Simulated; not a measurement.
# ε₂ of CsBr by PBE, r²SCAN and PBEsol

CsBr, cubic, space group Pm3̄m (No. 221), a = 4.286 Å. The same cell was run with PBE, r²SCAN and PBEsol on 8 × 8 × 8 k-points with the bands interpolated in between, from independent transitions between the bands. The plot shows ε₂.

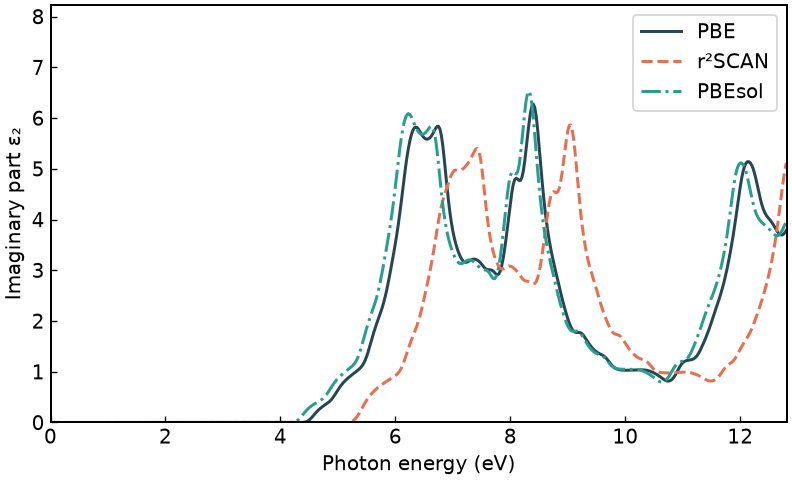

```
functional  smallest vertical gap (eV)    ε∞  one peak of ε₂ (eV)
       PBE                        4.53  3.36                  8.4
    r²SCAN                        5.30  3.10                  9.0
    PBEsol                        4.34  3.44                  8.3
```

r²SCAN opens the widest vertical gap, 5.30 eV, 0.96 eV more than PBEsol, and has the lowest ε∞. The attraction between electron and hole is left out; with a gap this wide it binds excitons that shape the first part of a measured spectrum. Local fields are left out. All of these functionals as a rule give too small a gap.

Values given without a source come from calculations.

Run times and hardware (SCF, optical response and bands, CsBr, 2 atoms, k-mesh 5×5×5, dense mesh 8×8×8), all on 4 threads of Arm Neoverse V2, shared host:

| level | cutoff | wall time |
| --- | --- | --- |
| PBEsol | 420 eV | 7.6 s |
| r2SCAN | 500 eV | 14 s |
| PBE | 420 eV | 7.6 s |
